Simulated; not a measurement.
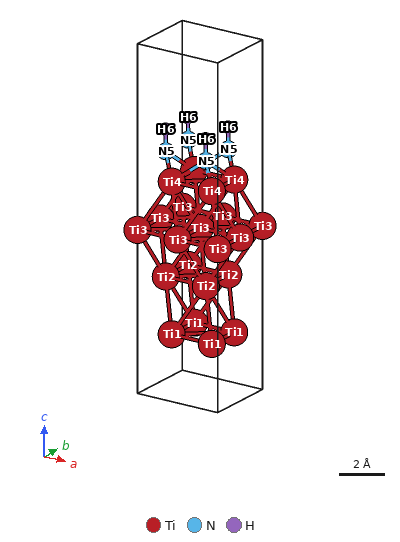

The structure as given in the input (ball-and-stick view of the 2 × 2 repeat of the cell, with the vacuum cut short, seen slightly off an axis; atoms are numbered from 1 in the order of the input). An atom can appear more than once, as a periodic image.

**Ti4HN: single-point calculation**

System: Ti4HN (slab, 6 atoms in the cell).
Method: DFT, PBEsol, plane waves, PAW, spin-polarised.

The structure derives from an entry of the Crystallography Open Database. Some settings of this run were made unusual or wrong on purpose. Figures and captions count atoms from 1; the log counts them from 0 in places.

The input
```yaml
crystal:
  lattice:
    - [2.8679135953, 0.0, 0.0]
    - [-1.4339567976, 2.4836860294, 0.0]
    - [0.0, 0.0, 27.0249249348]
  atoms:
    - { symbol: Ti, position: [0.6666666667, 0.3333333333, 0.3145244629] }
    - { symbol: Ti, position: [0.3333333333, 0.6666666667, 0.401171943] }
    - { symbol: Ti, position: [0.0003385587, -0.0001022343, 0.4885902012] }
    - { symbol: Ti, position: [0.6680114181, 0.3338496163, 0.5754628815] }
    - { symbol: "N", position: [0.3340829917, -0.3326256638, 0.6150842185] }
    - { symbol: H, position: [0.3263046369, -0.3352146837, 0.6530516497] }
basis:
  ecutwfc: 420
kpoints:
  mp_grid: { grid: [12, 12, 1] }
hamiltonian:
  xc: pbesol
scf:
  occupations: { method: gaussian, width: 0.1 }
  max_iter: 75
output:
  forces: true
  eigenvalues: true
efield:
  axis: 3
  dipole_correction: true
  ramp_width: 0.04
magnetization:
  spin_polarized: true
  initial_magnetization: 15
```

Run on 2 threads of Arm Neoverse V1, 24 GiB of memory available, shared host.

Run as:
```bash
dft run input.yaml --threads 2 --pin off --max-ram 5120MiB --backend cpu --events-out ev --progress --plain --runs-dir out
```

What the program printed
```
Warning: where an SCF of this run starts from atoms to list the orders of its open shells, Ti (sites 0, 1, 2, 3, from 0) starts with 2.00 μB on its 3d shell, in the place of the 2.50 μB that the deck gives it: its open shells can hold no more by Hund's first rule. To start from spheres of the given moment, type scf.initial_density.shell_occupations: []
Warning: where an SCF of this run starts from atoms to list the orders of its open shells, H (site 5, from 0) starts with 1.00 μB on its 1s shell, in the place of the 2.50 μB that the deck gives it: its open shells can hold no more by Hund's first rule. To start from spheres of the given moment, type scf.initial_density.shell_occupations: []
Engine: dft, aarch64-unknown-linux-gnu
Pseudopotentials: kind: paw
Pseudopotential: Ti, paw, valence charge 12, recommended cutoff 420 eV (normal), Ti.paw
Pseudopotential: N, paw, valence charge 5, recommended cutoff 420 eV (normal), N.paw
Pseudopotential: H, paw, valence charge 1, recommended cutoff 420 eV (normal), H.paw
Functional definition: PBEsol
  exchange = pbesol_x
  correlation = pbesol_c
Crystal: 6 atoms, lattice volume = 192.498 Å³
Basis set: ecut = 420 eV, 3775 PW (Γ), exchange–correlation on 40×40×384 points (8 copies of the dense FFT grid, shifted against one another)
Bands: 42, of which v1, the nominal top of the filled ones, is band 27 counted from 1 (26 counted from 0)
Symmetry: 1 space group operations
k-points: 74 of 144 (time reversal used)
Non-local potential: Ti, projectors of the file, l = 0: 3, l = 1: 2, l = 2: 3, l = 3: 1
Non-local potential: N, projectors of the file, l = 0: 2, l = 1: 2, l = 2: 1
Non-local potential: H, projectors of the file, l = 0: 2, l = 1: 1
PAW form: soft (Blöchl's): semilocal exchange-correlation on the pseudo side does not see the compensation charge
PAW frozen core: Ti, regenerated for the run's functional, and the local potential with it (the file was generated under x = pbe(κ = 0.804, μ = 0.2195149727645171), c = pbe(β = 0.06672455060314922))
PAW frozen core: N, regenerated for the run's functional, and the local potential with it (the file was generated under x = pbe(κ = 0.804, μ = 0.2195149727645171), c = pbe(β = 0.06672455060314922))
PAW one-centre angular grid: Ti, 590 points (default); XC on 64 Gauss nodes
PAW one-centre angular grid: N, 110 points (default); XC on 64 Gauss nodes
PAW one-centre angular grid: H, 110 points (default); XC on 64 Gauss nodes
Initial density: superposition of atomic densities (neutral atoms: chi_scale 0, normalization atom)
Starting moments: Σ|m| = 15 μB on 6 of 6 sites
Initial wavefunctions: pseudopotential atomic-orbital guess
Functional: x = pbesol(κ = 0.804, μ = 0.12345679012345678), c = pbesol(β = 0.046)
SCF iter   1: F=—  HF=-10268.250202 eV  |F-HF|=—  |Δ(HF+E_count)|=         —  Δρ=4.58e-2 (↑4.58e-2 ↓4.12e-2)  dr2=2.05e1  dr2_m=2.81e0  M=15.000 μB ∫|m|=15.001 μB  β_m=0.99  ethr=3.10e-3  p=-0.000 e·Å  D=-1.17e-6 V/Å  ΔV_dip=0.00 eV  dr2_dipole=4.11e0  V_vac-E_F(+/−)=5.18/5.18 eV  ⟨swp⟩=10.1  Hψ=31345  notcnv=0
Mixer restart at iter 1: flushing history
efield: sawtooth ramp at fractional position 0.9638 (placed from the atoms, in the widest stretch of the axis that holds none; the zero of the levels goes with the place), width 0.0400; the density the first Hamiltonian is built on has a dipole p = -0.000 e·Å; the dipole correction subtracts the counter field D = -1.17e-6 V/Å, which shifts the + side's vacuum level by +0.00 eV against the − side's; the planar-averaged density in the ramp window peaks in size at 6.7e-6 e/Å³
preconditioner: auto → LDOS  [metal: Δε(μ)=0.074 eV  Ē_g=5.375 eV  σ=0.100 eV  W_gap=0.40  n_scr=18 (ndim 8)  ℏωp=12.0 eV  f_vac=0.538  D(μ)=2.99/eV (n_scr^D=14)]
spin=Collinear: LDOS preconditioning applied to the charge; magnetization (m = ρ↑ − ρ↓) channel mixes plain (no charge-response kernel on spin).
SCF iter   2: F=—  HF=-10287.504297 eV  |F-HF|=—  |Δ(HF+E_count)|=         —  Δρ=7.62e-2 (↑7.62e-2 ↓6.21e-2)  dr2=1.21e1  dr2_m=7.65e0  M=5.301 μB ∫|m|=5.355 μB  β_m=0.30  ethr=3.10e-3  p=0.128 e·Å  D=1.21e-1 V/Å  ΔV_dip=-3.26 eV  dr2_dipole=3.23e0  V_vac-E_F(+/−)=3.28/6.55 eV  ⟨swp⟩=3.8  Hψ=13168  notcnv=0  defer=380
Mixer restart at iter 2: flushing history
density mixer auto → msr1: a metal under ldos (density of states about μ 2.36 of a free-electron gas's, 18 screened modes)
SCF iter   3: F=—  HF=-10288.466865 eV  |F-HF|=—  |Δ(HF+E_count)|=   9.63e-1  Δρ=5.46e-2 (↑5.46e-2 ↓4.56e-2)  dr2=3.82e0  dr2_m=4.15e0  M=4.836 μB ∫|m|=4.867 μB  β_m=0.62  ethr=3.10e-3  p=0.096 e·Å  D=8.98e-2 V/Å  ΔV_dip=-2.43 eV  dr2_dipole=8.68e-1  V_vac-E_F(+/−)=3.17/5.60 eV  ⟨swp⟩=2.6  Hψ=10432  notcnv=0  defer=461
SCF iter   4: F=—  HF=-10290.090149 eV  |F-HF|=—  |Δ(HF+E_count)|=    1.62e0  Δρ=1.66e-2 (↑1.66e-2 ↓1.58e-2)  dr2=1.25e-1  dr2_m=4.44e-1  M=2.582 μB ∫|m|=2.585 μB  β_m=0.81  ethr=3.10e-3  p=0.049 e·Å  D=4.58e-2 V/Å  ΔV_dip=-1.24 eV  dr2_dipole=2.25e-2  V_vac-E_F(+/−)=2.81/4.05 eV  ⟨swp⟩=3.0  Hψ=12733  notcnv=0  defer=665
SCF iter   5: F=—  HF=-10290.307906 eV  |F-HF|=—  |Δ(HF+E_count)|=   2.18e-1  Δρ=3.29e-3 (↑3.29e-3 ↓3.05e-3)  dr2=2.17e-1  dr2_m=1.06e-2  M=1.245 μB ∫|m|=1.356 μB  β_m=0.83  ethr=2.31e-4  p=0.063 e·Å  D=5.92e-2 V/Å  ΔV_dip=-1.60 eV  dr2_dipole=1.91e-3  V_vac-E_F(+/−)=2.36/3.96 eV  ⟨swp⟩=3.0  Hψ=13432  notcnv=0  defer=650
SCF iter   6: F=—  HF=-10290.300565 eV  |F-HF|=—  |Δ(HF+E_count)|=   7.34e-3  Δρ=1.91e-3 (↑1.81e-3 ↓1.91e-3)  dr2=3.84e-2  dr2_m=4.57e-3  M=1.122 μB ∫|m|=1.258 μB  β_m=0.91  ethr=2.31e-4  p=0.070 e·Å  D=6.55e-2 V/Å  ΔV_dip=-1.77 eV  dr2_dipole=7.98e-3  V_vac-E_F(+/−)=2.39/4.16 eV  ⟨swp⟩=2.0  Hψ=8923  notcnv=0  defer=650
SCF iter   7: F=—  HF=-10290.309543 eV  |F-HF|=—  |Δ(HF+E_count)|=   8.98e-3  Δρ=1.38e-3 (↑1.38e-3 ↓1.28e-3)  dr2=1.70e-2  dr2_m=1.70e-3  M=0.982 μB ∫|m|=1.160 μB  β_m=0.82  ethr=7.11e-5  p=0.071 e·Å  D=6.67e-2 V/Å  ΔV_dip=-1.80 eV  dr2_dipole=2.58e-6  V_vac-E_F(+/−)=2.43/4.24 eV  ⟨swp⟩=2.0  Hψ=9072  notcnv=0  defer=650
SCF iter   8: F=—  HF=-10290.310164 eV  |F-HF|=—  |Δ(HF+E_count)|=   6.21e-4  Δρ=7.18e-4 (↑6.29e-4 ↓7.18e-4)  dr2=5.89e-4  dr2_m=7.41e-4  M=0.857 μB ∫|m|=1.071 μB  β_m=0.91  ethr=3.14e-5  p=0.075 e·Å  D=7.05e-2 V/Å  ΔV_dip=-1.90 eV  dr2_dipole=3.27e-5  V_vac-E_F(+/−)=2.43/4.33 eV  ⟨swp⟩=2.0  Hψ=8186  notcnv=0  defer=650
SCF iter   9: F=—  HF=-10290.312154 eV  |F-HF|=—  |Δ(HF+E_count)|=   1.99e-3  Δρ=5.67e-4 (↑5.67e-4 ↓4.77e-4)  dr2=5.04e-4  dr2_m=4.32e-4  M=0.715 μB ∫|m|=0.966 μB  β_m=0.95  ethr=1.09e-6  p=0.078 e·Å  D=7.34e-2 V/Å  ΔV_dip=-1.98 eV  dr2_dipole=1.58e-5  V_vac-E_F(+/−)=2.44/4.42 eV  ⟨swp⟩=3.0  Hψ=11550  notcnv=0  defer=650
SCF iter  10: F=—  HF=-10290.313138 eV  |F-HF|=—  |Δ(HF+E_count)|=   9.84e-4  Δρ=3.88e-4 (↑3.88e-4 ↓3.60e-4)  dr2=3.41e-4  dr2_m=1.99e-4  M=0.647 μB ∫|m|=0.962 μB  β_m=0.98  ethr=9.33e-7  p=0.079 e·Å  D=7.40e-2 V/Å  ΔV_dip=-2.00 eV  dr2_dipole=1.89e-6  V_vac-E_F(+/−)=2.44/4.44 eV  ⟨swp⟩=2.0  Hψ=9919  notcnv=0  defer=648
SCF iter  11: F=—  HF=-10290.313957 eV  |F-HF|=—  |Δ(HF+E_count)|=   8.18e-4  Δρ=1.99e-4 (↑1.99e-4 ↓1.95e-4)  dr2=4.29e-4  dr2_m=3.91e-5  M=0.536 μB ∫|m|=1.020 μB  β_m=0.96  ethr=6.31e-7  p=0.080 e·Å  D=7.52e-2 V/Å  ΔV_dip=-2.03 eV  dr2_dipole=9.79e-5  V_vac-E_F(+/−)=2.44/4.47 eV  ⟨swp⟩=3.0  Hψ=11133  notcnv=0  defer=648
SCF iter  12: F=—  HF=-10290.314074 eV  |F-HF|=—  |Δ(HF+E_count)|=   1.17e-4  Δρ=1.04e-4 (↑1.04e-4 ↓6.84e-5)  dr2=1.23e-4  dr2_m=4.30e-6  M=0.498 μB ∫|m|=1.045 μB  β_m=0.92  ethr=6.31e-7  p=0.080 e·Å  D=7.53e-2 V/Å  ΔV_dip=-2.03 eV  dr2_dipole=1.62e-5  V_vac-E_F(+/−)=2.44/4.47 eV  ⟨swp⟩=2.1  Hψ=9754  notcnv=0  defer=648
SCF iter  13: F=—  HF=-10290.314086 eV  |F-HF|=—  |Δ(HF+E_count)|=   1.18e-5  Δρ=4.34e-5 (↑4.34e-5 ↓3.67e-5)  dr2=2.75e-5  dr2_m=1.33e-6  M=0.490 μB ∫|m|=1.054 μB  β_m=0.93  ethr=2.28e-7  p=0.080 e·Å  D=7.51e-2 V/Å  ΔV_dip=-2.03 eV  dr2_dipole=3.65e-6  V_vac-E_F(+/−)=2.44/4.47 eV  ⟨swp⟩=2.0  Hψ=8241  notcnv=0  defer=648
SCF iter  14: F=—  HF=-10290.314091 eV  |F-HF|=—  |Δ(HF+E_count)|=   5.35e-6  Δρ=3.33e-5 (↑3.33e-5 ↓3.06e-5)  dr2=7.81e-6  dr2_m=1.49e-6  M=0.492 μB ∫|m|=1.058 μB  β_m=0.97  ethr=5.09e-8  p=0.080 e·Å  D=7.49e-2 V/Å  ΔV_dip=-2.02 eV  dr2_dipole=3.62e-6  V_vac-E_F(+/−)=2.44/4.46 eV  ⟨swp⟩=2.1  Hψ=7761  notcnv=0  defer=648
SCF iter  15: F=—  HF=-10290.314093 eV  |F-HF|=—  |Δ(HF+E_count)|=   1.87e-6  Δρ=2.81e-5 (↑2.73e-5 ↓2.81e-5)  dr2=2.32e-6  dr2_m=1.27e-6  M=0.491 μB ∫|m|=1.060 μB  β_m=0.98  ethr=1.45e-8  p=0.080 e·Å  D=7.48e-2 V/Å  ΔV_dip=-2.02 eV  dr2_dipole=1.16e-6  V_vac-E_F(+/−)=2.44/4.46 eV  ⟨swp⟩=2.0  Hψ=7692  notcnv=0  defer=648
SCF iter  16: F=—  HF=-10290.314097 eV  |F-HF|=—  |Δ(HF+E_count)|=   4.47e-6  Δρ=3.63e-5 (↑3.63e-5 ↓2.24e-5)  dr2=2.72e-6  dr2_m=1.24e-6  M=0.492 μB ∫|m|=1.069 μB  β_m=0.99  ethr=4.30e-9  p=0.079 e·Å  D=7.46e-2 V/Å  ΔV_dip=-2.02 eV  dr2_dipole=3.26e-7  V_vac-E_F(+/−)=2.44/4.46 eV  ⟨swp⟩=2.6  Hψ=10010  notcnv=0  defer=648
SCF iter  17: F=—  HF=-10290.314099 eV  |F-HF|=—  |Δ(HF+E_count)|=   2.18e-6  Δρ=2.45e-5 (↑2.45e-5 ↓2.22e-5)  dr2=6.01e-7  dr2_m=8.82e-7  M=0.495 μB ∫|m|=1.074 μB  β_m=1.00  ethr=4.30e-9  p=0.079 e·Å  D=7.46e-2 V/Å  ΔV_dip=-2.01 eV  dr2_dipole=5.48e-9  V_vac-E_F(+/−)=2.44/4.45 eV  ⟨swp⟩=2.3  Hψ=9924  notcnv=0  defer=648
SCF iter  18: F=—  HF=-10290.314101 eV  |F-HF|=—  |Δ(HF+E_count)|=   1.06e-6  Δρ=1.99e-5 (↑1.99e-5 ↓1.85e-5)  dr2=4.46e-7  dr2_m=6.01e-7  M=0.498 μB ∫|m|=1.076 μB  β_m=0.46  ethr=1.11e-9  p=0.079 e·Å  D=7.45e-2 V/Å  ΔV_dip=-2.01 eV  dr2_dipole=4.07e-8  V_vac-E_F(+/−)=2.44/4.45 eV  ⟨swp⟩=2.7  Hψ=10141  notcnv=0  defer=648
SCF iter  19: F=—  HF=-10290.314103 eV  |F-HF|=—  |Δ(HF+E_count)|=   2.50e-6  Δρ=1.09e-5 (↑1.04e-5 ↓1.09e-5)  dr2=9.29e-8  dr2_m=1.83e-7  M=0.503 μB ∫|m|=1.084 μB  β_m=0.76  ethr=8.27e-10  p=0.079 e·Å  D=7.44e-2 V/Å  ΔV_dip=-2.01 eV  dr2_dipole=1.36e-8  V_vac-E_F(+/−)=2.44/4.45 eV  ⟨swp⟩=3.0  Hψ=11265  notcnv=0  defer=648
SCF iter  20: F=—  HF=-10290.314104 eV  |F-HF|=—  |Δ(HF+E_count)|=   1.23e-6  Δρ=4.16e-6 (↑4.16e-6 ↓3.85e-6)  dr2=4.61e-8  dr2_m=2.34e-8  M=0.510 μB ∫|m|=1.094 μB  β_m=0.85  ethr=1.72e-10  p=0.079 e·Å  D=7.43e-2 V/Å  ΔV_dip=-2.01 eV  dr2_dipole=4.41e-11  V_vac-E_F(+/−)=2.44/4.45 eV  ⟨swp⟩=3.9  Hψ=12149  notcnv=0  defer=648
SCF iter  21: F=—  HF=-10290.314104 eV  |F-HF|=—  |Δ(HF+E_count)|=   3.95e-8  Δρ=2.15e-6 (↑2.15e-6 ↓1.81e-6)  dr2=2.02e-8  dr2_m=5.61e-9  M=0.509 μB ∫|m|=1.093 μB  β_m=0.93  ethr=8.54e-11  p=0.079 e·Å  D=7.43e-2 V/Å  ΔV_dip=-2.01 eV  dr2_dipole=5.37e-9  V_vac-E_F(+/−)=2.44/4.45 eV  ⟨swp⟩=2.8  Hψ=10908  notcnv=0  defer=648
SCF iter  22: F=—  HF=-10290.314104 eV  |F-HF|=—  |Δ(HF+E_count)|=   1.68e-8  Δρ=1.58e-6 (↑1.58e-6 ↓1.21e-6)  dr2=6.53e-9  dr2_m=1.79e-9  M=0.510 μB ∫|m|=1.094 μB  β_m=0.84  ethr=3.75e-11  p=0.079 e·Å  D=7.43e-2 V/Å  ΔV_dip=-2.01 eV  dr2_dipole=6.83e-11  V_vac-E_F(+/−)=2.44/4.45 eV  ⟨swp⟩=2.1  Hψ=10039  notcnv=0  defer=648
SCF iter  23: F=-10290.314104 eV  HF=-10290.314104 eV  |F-HF|=6.69e-10  |Δ(HF+E_count)|=   8.92e-9  Δρ=8.02e-7 (↑5.07e-7 ↓8.02e-7)  dr2=2.73e-9  dr2_m=3.36e-10  M=0.510 μB ∫|m|=1.095 μB  ethr=1.21e-11  p=0.079 e·Å  D=7.43e-2 V/Å  ΔV_dip=-2.01 eV  dr2_dipole=2.61e-10  V_vac-E_F(+/−)=2.44/4.45 eV  ⟨swp⟩=11.4  Hψ=33767  notcnv=0
SCF 1 converged in 23 iterations: F = -10290.314104 eV  dr2 = 2.73e-9
  greatest PAW one-centre occupation: 0.999 electrons in one spin orbital (limit 2), on the Ti atom at site 3 (counted from 0), in its partial waves of l = 0
```

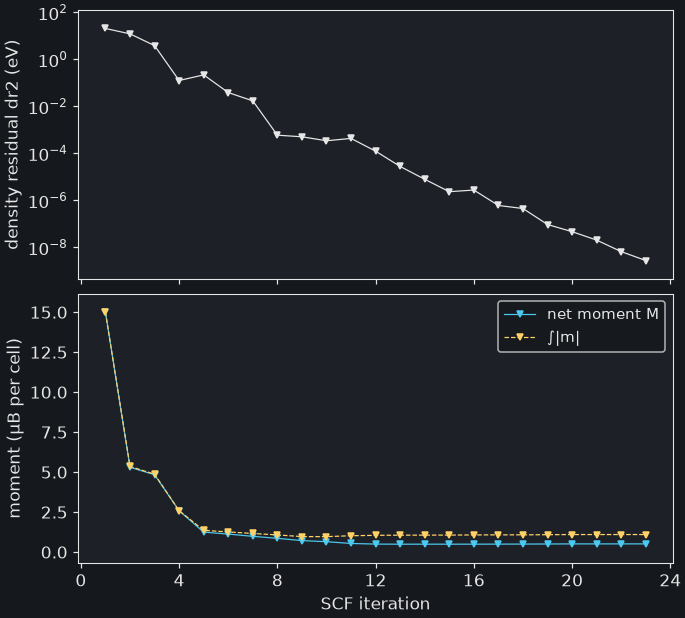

Convergence of the self-consistent field: density residual dr2 and magnetic moment against the SCF iteration. The residual falls almost steadily, with no more than small rises. The net moment goes from 15.0 to 0.5 μB per cell.

```
SCF converged after 23 iterations
Magnetization: 0.5099 μB (27.2549 up, 26.7451 down)
Absolute magnetization: 1.0954 μB (∫|ρ↑−ρ↓|, with the PAW one-centre terms)
Spin contamination: 0.2228 ħ² per cell (⟨S²⟩ above its minimum at these occupations)
Per-site moments (μB) at R_I (Å): [(0.5091471109184228, 1.1830143580550232), (-0.08985823319557164, 1.1830143580550232), (0.0076355034079138105, 1.1830143580550232), (-0.07144722406973122, 0.8128748864803259), (-0.0011682174136906193, 0.4233304378194595), (-0.001498722965194544, 0.4233304378194595)]
Free energy (F): -10290.314104 eV
Harris-Foulkes:  -10290.314104 eV  (|F-HF|=6.69e-10)
Internal energy: -10290.278982 eV  (E = F + TS)
E sigma→0 (E₀):  -10290.296543 eV
Entropy (-TS):   -0.035122 eV (-5.854 meV/atom)
Fermi energy:    3.130868 eV
Dipole field:    D = 0.074326 V/Å  (p = 0.079069 e·Å, saw-weighted, corrected)
Work function:   Φ+ = 2.4382 eV   Φ− = 4.4468 eV
Levels:          The Fermi level and band energies are counted from a zero that moves with the ramp; work functions are not
--- Per-component energies (eV) ---
  E_band       = -1143.508518
  E_kinetic    = 1240.040510
  E_local      = -68667.571751  (includes V_loc(G=0)·N_el)
  E_nonlocal   = 84.659286
  E_hartree    = 33737.205585
  E_xc         = -455.901911
  E_vxc        = -574.501397  (∫ρ·V_xc dr)
  E_paw        = -4213.597169  (= ΣΔE_a)
  E_vpaw       = -702.641460  (= ΣTr[D̂ρ^β])
  E_aug_tail   = -0.000738  (compensation charges beyond the density's cutoff)
  E_efield     = 0.002938  (sawtooth field / dipole correction)
  E_vefield    = 2.093045  (∫n·V_field dr)
  E_ewald      = 27984.298634
  E_core_change = 0.585636  (= ΣΔE_core)
  E_smearing   = -0.035122  (= −TS)
  E_closure    = 0.000000  (closes the sum)
  Σ components = -10290.314104   (vs F -10290.314104, Δ=0.00e0)
--- Forces (eV/Å), atoms counted from 1 ---
  atom   1  Ti    -0.00074679    -0.00017422     0.48484767
  atom   2  Ti     0.00049004    -0.00008175    -0.45201117
  atom   3  Ti    -0.00014495     0.00032203    -0.05162274
  atom   4  Ti    -0.00377085     0.00344838     0.00041018
  atom   5  N     -0.00028757    -0.00527406     0.01155564
  atom   6  H      0.00445997     0.00175948     0.00679669
  max |Σ_I F_I| component: 2.37e-5 eV/Å
--- Band table (eV; the first three rows and the last of 148) ---
  k-point 0 ↑: bands = ["-53.6064", "-53.2203", "-53.1559", "-52.9818", "-30.0742", "-29.7448", "-29.6407", "-29.6406", "-29.5336", "-29.2970", "-29.2948", "-29.1862", "-29.1861", "-29.1596", "-29.0554", "-29.0549", "-12.9204", "-4.6612", "-2.5196", "-1.3506", "-0.0215", "0.5088", "0.5130", "2.4034", "2.7356", "3.4337", "3.5522", "3.8093", "3.8094", "3.9988", "4.1663", "4.1666", "4.2473", "4.2481", "5.2234", "5.2518", "5.2613", "5.5280", "5.5290", "5.8310", "5.8346", "6.1570"]
  k-point 1 ↑: bands = ["-53.5997", "-53.2127", "-53.1492", "-52.9760", "-30.0648", "-29.7337", "-29.6833", "-29.6500", "-29.5305", "-29.3476", "-29.3067", "-29.2309", "-29.1957", "-29.1494", "-29.0930", "-29.0635", "-12.8569", "-4.5554", "-2.3243", "-1.1829", "0.0808", "0.3499", "0.5381", "2.4618", "2.7637", "3.2155", "3.4738", "3.6987", "3.9461", "3.9883", "4.1111", "4.2322", "4.2866", "4.3619", "5.0311", "5.1587", "5.3047", "5.4780", "5.4862", "5.8900", "5.9297", "6.2711"]
  k-point 2 ↑: bands = ["-53.5814", "-53.1917", "-53.1310", "-52.9600", "-30.0400", "-29.8010", "-29.6952", "-29.6755", "-29.5435", "-29.4681", "-29.3365", "-29.3359", "-29.2216", "-29.1907", "-29.1451", "-29.0863", "-12.6824", "-4.2815", "-1.7781", "-0.8135", "-0.1680", "0.5907", "0.6762", "2.4038", "2.7007", "2.8714", "3.2423", "3.4110", "3.8242", "4.0263", "4.3128", "4.3678", "4.5529", "4.7008", "4.7047", "5.0219", "5.3108", "5.4904", "5.5636", "5.9671", "6.2056", "6.5505"]
  k-point 73 ↓: bands = ["-53.1983", "-53.1352", "-53.0763", "-52.8864", "-30.1096", "-29.9074", "-29.8224", "-29.7357", "-29.5522", "-29.5487", "-29.4817", "-29.4274", "-29.4159", "-29.3096", "-29.1907", "-29.1736", "-11.9551", "-3.5639", "-1.9884", "0.4802", "0.7258", "0.8166", "1.3571", "1.5705", "2.0638", "2.8925", "3.0206", "3.7063", "3.7399", "4.3000", "4.3522", "5.0584", "5.2402", "6.2620", "6.5881", "6.6897", "6.9273", "7.0726", "7.1405", "7.1584", "7.8639", "7.9230"]
```

Outcome

```csv
quantity,value
outcome,converged
electrons treated,54
free energy,−10290.3141 eV
Fermi energy,3.131 eV
gap on the k-point mesh,none (metallic)
net moment of the cell,0.51 μB
integrated absolute moment,1.10 μB
largest force (length of the vector),0.485 eV/Å
wall time,2.3 min (CPU time 4.6 min)
peak memory,0.99 GiB
```

Remarks

This input holds a deliberate fault: an impossible spin (`magnetization`). The run converged; whether the setting changed the result can't be told without a sound run beside it.
